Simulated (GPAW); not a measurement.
# SrTe: electron bands

SrTe in the cubic space group Fm3̄m; a = 6.712 Å. The plot shows bands computed with PBE in GPAW (a plane-wave cutoff of 450 eV). Dots are the computed points. Zero is the top of the valence band.

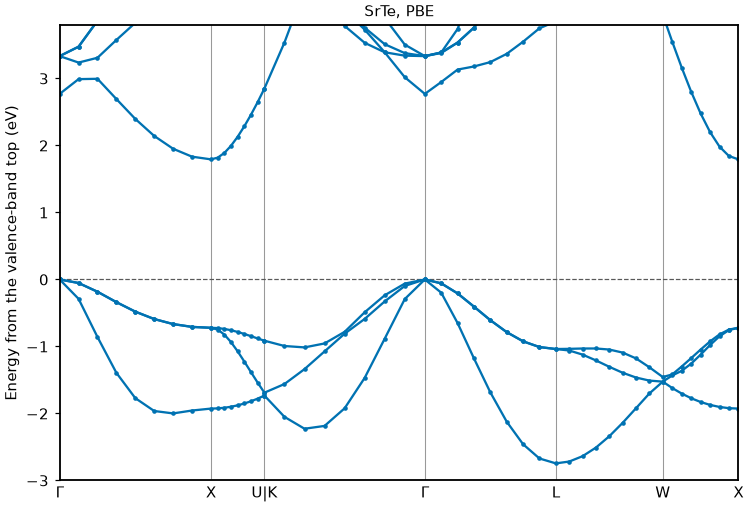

On the lines shown, the highest filled state is at Γ, the lowest empty one at X. That makes an indirect gap of 1.79 eV. Vertical transitions start at 2.51 eV, at X. The top valence bands (3 of them) reach down to −2.7 eV. PBE as a rule gives too small a gap, so the measured one is probably larger. The run leaves out spin–orbit coupling, which for Te splits and shifts bands noticeably.

| point | highest filled (eV) | lowest empty (eV) | difference (eV) |
| --- | --- | --- | --- |
| Γ | 0.00 | 2.77 | 2.77 |
| X | −0.72 | 1.79 | 2.51 |
| U | −0.91 | 2.85 | 3.76 |
| K | −0.91 | 2.85 | 3.76 |
| L | −1.04 | 3.85 | 4.89 |
| W | −1.46 | 3.95 | 5.41 |

Some of these levels lie outside the frame of the plot.

Wall times in the study that this comes from, which may hold more runs than are used here (GPAW, PBE, SrTe, 2 atoms, cutoff 450 eV), all on 4 MPI ranks of Arm Neoverse V1, shared host:

| run | k-mesh | wall time |
| --- | --- | --- |
| SCF | 6×6×6 | 5.5 s |
| bands | – | 8.4 s |

Each time is that of one step. Some steps read the files of earlier runs, which need not all be listed here.
